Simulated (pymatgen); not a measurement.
# The Debye–Waller factor in a powder pattern: SrGaSiH

SrGaSiH in the trigonal space group P3m1; a = 4.188 Å and c = 5.003 Å. The lines were computed for Ag Kα radiation (0.5609 Å) by kinematic theory, once with the atoms at rest and then with B factors that average 1.14 Å², 2.27 Å² and 4.54 Å². Each pattern is scaled to its strongest line; the right panel compares each line with its height for atoms at rest, relative to the line at the lowest angle.

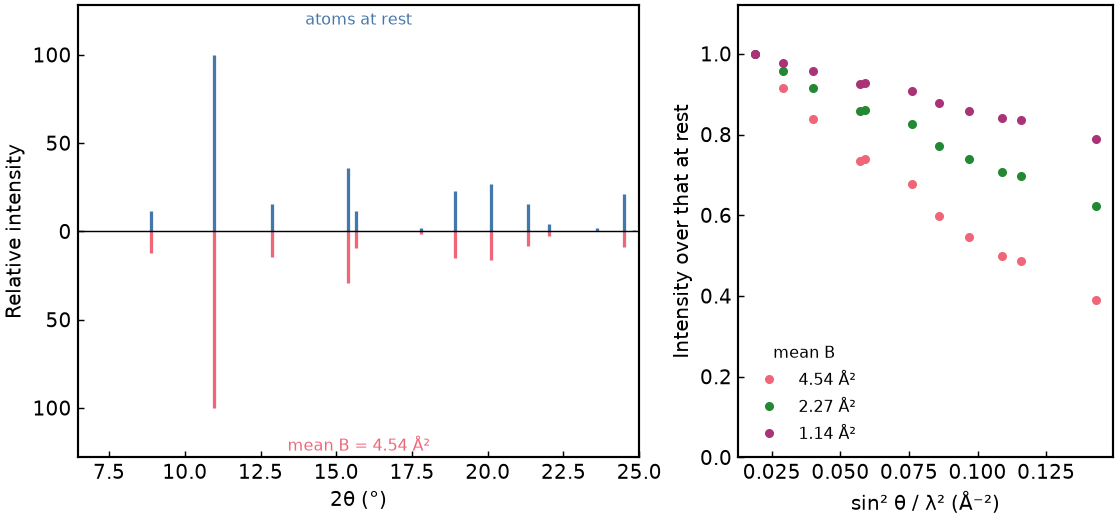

Thermal motion leaves every line where it is and weakens it by exp(−2B sin² θ/λ²), the more the higher the angle. (121) at 24.49°, the line at the highest angle that all runs share, keeps 39 % of its intensity when B averages 4.54 Å², measured against (100) at 8.87°. The formula with that mean B gives 32 %. The difference comes from the atoms' unlike B factors, which weigh differently in each line.

Wall times of the underlying runs (pymatgen, X-ray powder pattern, SrGaSiH): 4 runs, 1.5 to 1.7 s each, on 1 thread of Arm Neoverse V1, shared host.
